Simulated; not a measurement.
Run report: C2H5AlN2, molecular dynamics (part 1 of 2)

System: C2H5AlN2, SMILES C#[C][Al]([NH2])[NH2].
Method: RKS revPBE/def2-SVP.

The geometry comes from this level: PBE0-D4/def2-TZVP. Figures and captions count atoms from 1; the log counts them from 0 in places.

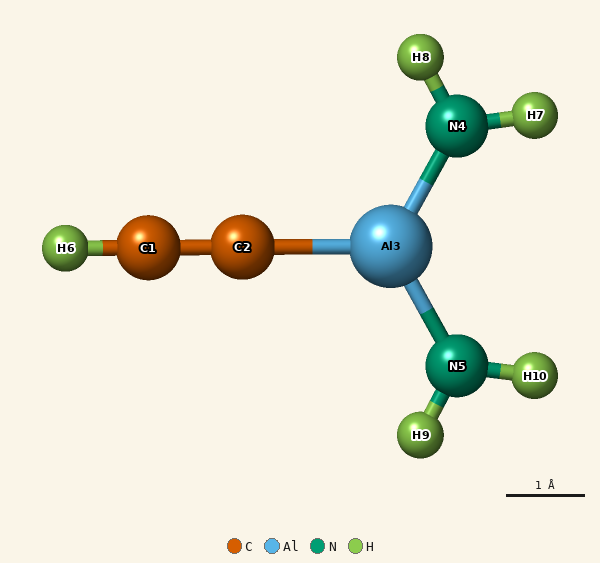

The input geometry (ball-and-stick view, seen on its broad side; atoms are numbered from 1 in the order of the input). Sticks mark near contacts.

Summary

```csv
quantity,value
outcome,finished
mean temperature over the second half,150 K
trajectory,"20 steps, 40 fs"
ensemble,nvt_langevin
temperature in the input,300 K
time step,2 fs
potential energy (last step),−11723.7027 eV
SCF solution under orbital rotations (last step),stable
largest force (length of the vector) (last step),2.476 eV/Å
dipole moment (last step),1.39 D
hardware,"2 threads of Arm Neoverse V1, 23 GiB of memory available, shared host"
wall time,34 s (CPU time 66 s)
peak memory,0.44 GiB
```

Remarks

So short a trajectory is not equilibrated. The logged temperature at the start can lie below the typed one, since it is counted over all degrees of freedom. The temperature stays far from the 300 K of the thermostat over the second half: the run isn't equilibrated.

The input
```yaml
crystal:
  periodic: [false, false, false]
  atoms:
    - {symbol: C, position_ang: [-2.368108, 1.221077, 0.873257]}
    - {symbol: C, position_ang: [-1.345947, 0.693568, 0.497828]}
    - {symbol: Al, position_ang: [0.265684, -0.137975, -0.094220]}
    - {symbol: N, position_ang: [0.247640, -1.861062, -0.467048]}
    - {symbol: N, position_ang: [1.722423, 0.842863, -0.249857]}
    - {symbol: H, position_ang: [-3.269072, 1.686027, 1.204194]}
    - {symbol: H, position_ang: [1.027357, -2.410809, -0.785854]}
    - {symbol: H, position_ang: [-0.574759, -2.435247, -0.383727]}
    - {symbol: H, position_ang: [1.750005, 1.827095, -0.041294]}
    - {symbol: H, position_ang: [2.627676, 0.523364, -0.550280]}
basis:
  gaussian: {orbitals: def2-SVP}
hamiltonian: {xc: {name: revPBE}}
md: {timestep: 2 fs, n_steps: 20, ensemble: nvt_langevin, temperature: 300, initial_velocities: maxwell_boltzmann, friction: 0.01, seed: 701}
```

Command:
```bash
dft run in.yaml --threads 2 --pin off --events-out ev --progress --plain --max-ram 4352MiB
```

The program's output
```
Functional definition: revPBE
  name "revPBE"
  cite "Zhang & Yang, Phys. Rev. Lett. 80, 890 (1998) doi:10.1103/PhysRevLett.80.890"
  cite "Perdew, Burke & Ernzerhof, Phys. Rev. Lett. 77, 3865 (1996) doi:10.1103/PhysRevLett.77.3865"
  parameter kappa = 1.245
  parameter beta = 0.06672455060314922
  exchange = pbe_x(kappa = kappa, mu = beta*pi^2/3)
  correlation = pbe_c(beta = beta)
1143 factors; their error is unknown
mean field evaluation 1: about -11703.2183 eV, gradient 9.7e1 eV
mean field evaluation 2: about -11662.9995 eV, gradient 1.5e2 eV
mean field evaluation 4: about -11722.8745 eV, gradient 2.0e1 eV
mean field evaluation 8: about -11723.9000 eV, gradient 2.0e-1 eV
mean field evaluation 16: about -11723.8491 eV, gradient 1.7e-4 eV
mean field -11723.84905011 eV, -430.8435058813 hartree, gradient 4.0e-5 eV, S^2 0.000000; 0 other end points of the search recorded, 0 dependent functions left out
the calculation of the forces begins
reference -11723.84909996 eV, -430.8435077130 hartree; 22, 22 occupied and 77, 77 virtual orbitals, 1143 factors
md step     0: t =     0.00 fs  T =   270.0 K  F+E_penalty+E_count = -11723.84905011 eV  E_kin = 0.349002 eV  (28 SCF iters)
these checks for a lower state are left out or cut short: starts, cluster_reference, orbital_swaps, neighbouring_geometries, increment
1143 factors; their error is unknown
mean field -11723.75954253 eV, -430.8402165383 hartree, gradient 2.6e-5 eV, S^2 0.000000; 0 other end points of the search recorded, 0 dependent functions left out
[... from here on the field's lines of each further geometry are left out, up to the last ...]
md step     1: t =     2.00 fs  T =   231.2 K  F+E_penalty+E_count = -11723.75954253 eV  E_kin = 0.298838 eV  (30 SCF iters)
md step     2: t =     4.00 fs  T =   263.8 K  F+E_penalty+E_count = -11723.79349929 eV  E_kin = 0.341028 eV  (30 SCF iters)
md step     3: t =     6.00 fs  T =   217.8 K  F+E_penalty+E_count = -11723.73502743 eV  E_kin = 0.281532 eV  (30 SCF iters)
md step     4: t =     8.00 fs  T =   220.3 K  F+E_penalty+E_count = -11723.72643193 eV  E_kin = 0.284762 eV  (30 SCF iters)
md step     5: t =    10.00 fs  T =   199.1 K  F+E_penalty+E_count = -11723.68516477 eV  E_kin = 0.257420 eV  (30 SCF iters)
md step     6: t =    12.00 fs  T =   207.4 K  F+E_penalty+E_count = -11723.68917085 eV  E_kin = 0.268041 eV  (31 SCF iters)
md step     7: t =    14.00 fs  T =   186.7 K  F+E_penalty+E_count = -11723.69833440 eV  E_kin = 0.241277 eV  (30 SCF iters)
md step     8: t =    16.00 fs  T =   162.9 K  F+E_penalty+E_count = -11723.64121441 eV  E_kin = 0.210613 eV  (30 SCF iters)
md step     9: t =    18.00 fs  T =   178.5 K  F+E_penalty+E_count = -11723.70479829 eV  E_kin = 0.230778 eV  (30 SCF iters)
md step    10: t =    20.00 fs  T =   159.8 K  F+E_penalty+E_count = -11723.66849946 eV  E_kin = 0.206614 eV  (30 SCF iters)
md step    11: t =    22.00 fs  T =   164.5 K  F+E_penalty+E_count = -11723.72105080 eV  E_kin = 0.212673 eV  (32 SCF iters)
md step    12: t =    24.00 fs  T =   143.6 K  F+E_penalty+E_count = -11723.63380501 eV  E_kin = 0.185571 eV  (31 SCF iters)
md step    13: t =    26.00 fs  T =   165.6 K  F+E_penalty+E_count = -11723.69242194 eV  E_kin = 0.214048 eV  (31 SCF iters)
md step    14: t =    28.00 fs  T =   115.4 K  F+E_penalty+E_count = -11723.57638641 eV  E_kin = 0.149226 eV  (31 SCF iters)
md step    15: t =    30.00 fs  T =   133.7 K  F+E_penalty+E_count = -11723.62407259 eV  E_kin = 0.172839 eV  (31 SCF iters)
md step    16: t =    32.00 fs  T =   137.0 K  F+E_penalty+E_count = -11723.59455395 eV  E_kin = 0.177038 eV  (31 SCF iters)
md step    17: t =    34.00 fs  T =   140.1 K  F+E_penalty+E_count = -11723.61475768 eV  E_kin = 0.181038 eV  (29 SCF iters)
md step    18: t =    36.00 fs  T =   147.5 K  F+E_penalty+E_count = -11723.65519611 eV  E_kin = 0.190723 eV  (29 SCF iters)
md step    19: t =    38.00 fs  T =   152.5 K  F+E_penalty+E_count = -11723.62757478 eV  E_kin = 0.197100 eV  (29 SCF iters)
the calculation of the forces begins
reference -11723.70273817 eV, -430.8381290166 hartree; 22, 22 occupied and 77, 77 virtual orbitals, 1143 factors
1143 factors; their error is unknown
mean field evaluation 192: about -11723.7027 eV, gradient 6.2e-3 eV
mean field -11723.70268620 eV, -430.8381271066 hartree, gradient 1.1e-5 eV, S^2 0.000000; 1 other end points of the search recorded, 0 dependent functions left out
the calculation of the forces begins
reference -11723.70273817 eV, -430.8381290166 hartree; 22, 22 occupied and 77, 77 virtual orbitals, 1143 factors
md step    20: t =    40.00 fs  T =   186.1 K  F+E_penalty+E_count = -11723.70268620 eV  E_kin = 0.240539 eV  (30 SCF iters)
```

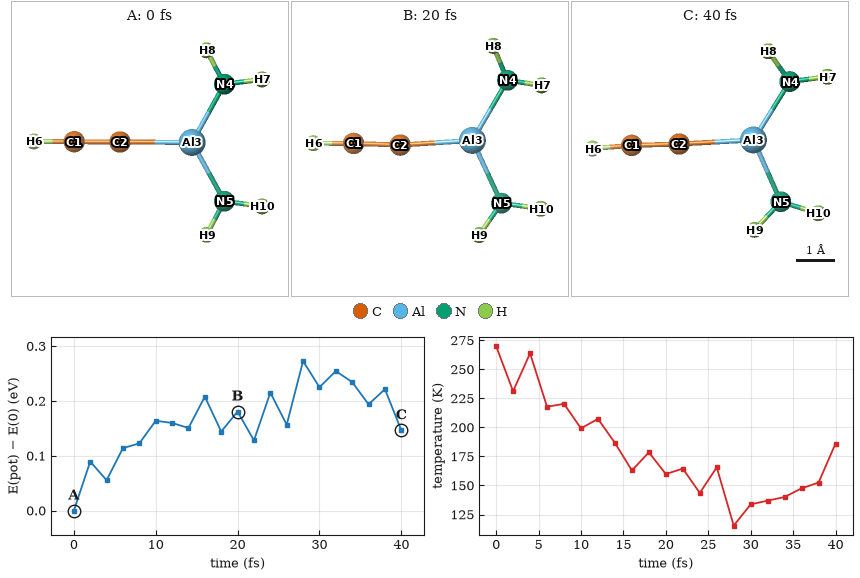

Frames of the molecular dynamics (ball-and-stick, seen on its broad side) above the curves, on which the letters mark them. The trajectory kept here has 21 frames over 40 fs. The temperature starts at 270 K, ranges from 115 to 270 K and averages 150 K over the second half. The potential energy ends 0.146 eV above its first value. After an unweighted best fit of the last frame on the first, the root-mean-square displacement is 0.20 Å, and H9 has moved furthest (0.37 Å).

```
Total energy: -11723.70273817 eV, -430.8381290166 hartree
Atom 0 at    -2.325596     1.421778     0.860823 Å, force     2.108348    -1.175364    -0.550685 eV/Å
Atom 1 at    -1.310487     0.804265     0.439292 Å, force    -1.545873     0.496097     0.437276 eV/Å
Atom 2 at     0.265535    -0.213182    -0.152453 Å, force    -0.123149    -0.045803     0.145948 eV/Å
Atom 3 at     0.305205    -2.001771    -0.439691 Å, force     0.769240     0.087680    -0.514642 eV/Å
Atom 4 at     1.694106     0.848141    -0.214812 Å, force     0.138353    -0.044334    -0.170746 eV/Å
Atom 5 at    -3.106779     1.962767     1.369468 Å, force    -0.290423     0.146012    -0.068926 eV/Å
Atom 6 at     1.025572    -2.559588    -0.972627 Å, force    -0.907976     0.752525     0.677119 eV/Å
Atom 7 at    -0.618496    -2.400650    -0.577716 Å, force    -0.280858    -0.524459    -0.060966 eV/Å
Atom 8 at     1.435654     1.842105    -0.250338 Å, force     0.547282    -0.032879     0.026040 eV/Å
Atom 9 at     2.669001     0.644692    -0.479141 Å, force    -0.414945     0.340525     0.079582 eV/Å
Dipole moment:     0.140111    -0.089873    -0.236151 e Å
```

Trajectory as extended XYZ (Å, eV, eV/Å), 21 frames, from step=0 to step=20
```
10
Properties=species:S:1:pos:R:3:forces:R:3 step=0 time_fs=0.0 energy=-11723.84905 temperature=270.0
C    -2.3681    1.2211    0.8733   -1.6283   0.8403   0.5981
C    -1.3459    0.6936    0.4978    1.8078  -0.9329  -0.6640
Al    0.2657   -0.1380   -0.0942   -0.2503   0.1291   0.0920
N     0.2476   -1.8611   -0.4670    0.0393   0.1740   0.0282
N     1.7224    0.8429   -0.2499   -0.1261  -0.1292   0.0038
H    -3.2691    1.6860    1.2042   -0.5436   0.2805   0.1996
H     1.0274   -2.4108   -0.7859    0.5307  -0.4371  -0.2307
H    -0.5748   -2.4352   -0.3837   -0.5580  -0.4366   0.0462
H     1.7500    1.8271   -0.0413    0.0588   0.6942   0.1371
H     2.6277    0.5234   -0.5503    0.6697  -0.1822  -0.2103
10
Properties=species:S:1:pos:R:3:forces:R:3 step=1 time_fs=2.0 energy=-11723.75954 temperature=231.2
C    -2.3627    1.2276    0.8810   -0.5561   0.3340   0.0825
C    -1.3345    0.7001    0.4948    0.9179  -0.5189  -0.2798
Al    0.2636   -0.1381   -0.0980   -0.4701  -0.3451   0.0676
N     0.2478   -1.8727   -0.4678   -1.9157   0.0222   0.5218
N     1.7100    0.8377   -0.2350    2.2800   1.7527  -0.3273
H    -3.2625    1.7151    1.1484   -0.8680   0.4330   0.3676
H     1.0126   -2.3834   -0.8235    1.3479  -0.9813  -0.6287
H    -0.5908   -2.4888   -0.4128    0.6587   0.5355  -0.0186
H     1.7454    1.8909   -0.0703   -0.0915  -1.6429  -0.2306
H     2.6699    0.5271   -0.5599   -1.3032   0.4109   0.4456
10
Properties=species:S:1:pos:R:3:forces:R:3 step=2 time_fs=4.0 energy=-11723.79350 temperature=263.8
C    -2.3578    1.2349    0.8887   -0.6641   0.4570  -0.1195
C    -1.3218    0.7045    0.4888   -0.2446   0.0500   0.2048
Al    0.2613   -0.1375   -0.1021   -0.4631  -0.7743  -0.0145
N     0.2404   -1.8856   -0.4656    0.3403  -0.9583  -0.4828
N     1.7029    0.8380   -0.2219    2.2732   1.9159  -0.4027
H    -3.2902    1.7553    1.1065    0.2100  -0.1702   0.1424
H     1.0487   -2.3938   -0.8888   -0.6682   0.3653   0.3675
H    -0.5774   -2.5233   -0.4469    0.4642   0.4722   0.0385
H     1.7379    1.8951   -0.1108   -0.2158  -1.5277  -0.0807
H     2.6598    0.5507   -0.5482   -1.0320   0.1700   0.3470
10
Properties=species:S:1:pos:R:3:forces:R:3 step=3 time_fs=6.0 energy=-11723.73503 temperature=217.8
C    -2.3542    1.2437    0.8957   -0.3392   0.3204  -0.4567
C    -1.3099    0.7107    0.4837   -1.3162   0.5824   0.6421
Al    0.2587   -0.1363   -0.1073   -0.3253  -1.1670  -0.1051
N     0.2321   -1.9028   -0.4627    2.1347  -0.3369  -0.9639
N     1.7010    0.8435   -0.2099    0.2804   0.4746   0.0019
H    -3.3095    1.7782    1.0769    0.7836  -0.4883   0.0902
H     1.0627   -2.3887   -0.9423   -1.3985   0.8221   0.8636
H    -0.5459   -2.5451   -0.4869   -0.5436  -0.2217   0.0832
H     1.7221    1.8520   -0.1497   -0.2892   0.5922   0.1857
H     2.6124    0.5800   -0.5215    1.0132  -0.5778  -0.3410
10
Properties=species:S:1:pos:R:3:forces:R:3 step=4 time_fs=8.0 energy=-11723.72643 temperature=220.3
C    -2.3510    1.2536    0.8993    0.5266  -0.1364  -0.7943
C    -1.3004    0.7196    0.4821   -1.9637   0.8953   0.8978
Al    0.2553   -0.1355   -0.1139   -0.2565  -1.4961  -0.1532
N     0.2299   -1.9220   -0.4606    0.9838   0.4809  -0.3742
N     1.6986    0.8508   -0.1989    0.0350  -0.5549   0.0177
H    -3.3011    1.7819    1.0592    0.4614  -0.3019   0.1927
H     1.0259   -2.3537   -0.9614   -0.2224   0.1631   0.2550
H    -0.5401   -2.5768   -0.5312   -0.4868  -0.0216   0.1407
H     1.6964    1.8415   -0.1794   -0.2753   1.5762   0.1969
H     2.6070    0.5860   -0.5060    1.1979  -0.6046  -0.3791
10
Properties=species:S:1:pos:R:3:forces:R:3 step=5 time_fs=10.0 energy=-11723.68517 temperature=199.1
C    -2.3464    1.2646    0.8989    1.4525  -0.6554  -0.9730
C    -1.2962    0.7310    0.4819   -1.9294   0.8634   0.8816
Al    0.2515   -0.1362   -0.1209   -0.3139  -1.6942  -0.1581
N     0.2303   -1.9405   -0.4596   -1.5955   1.0645   0.7743
N     1.6959    0.8553   -0.1909    1.7606   0.8356  -0.5674
H    -3.2744    1.7732    1.0546   -0.4892   0.2317   0.3726
H     0.9825   -2.3118   -0.9709    1.7346  -0.8440  -1.0153
H    -0.5513   -2.6115   -0.5749    0.2090   0.6693   0.2819
H     1.6619    1.8945   -0.2078   -0.0446  -0.6786   0.1125
H     2.6471    0.5651   -0.5107   -0.7841   0.2077   0.2909
```
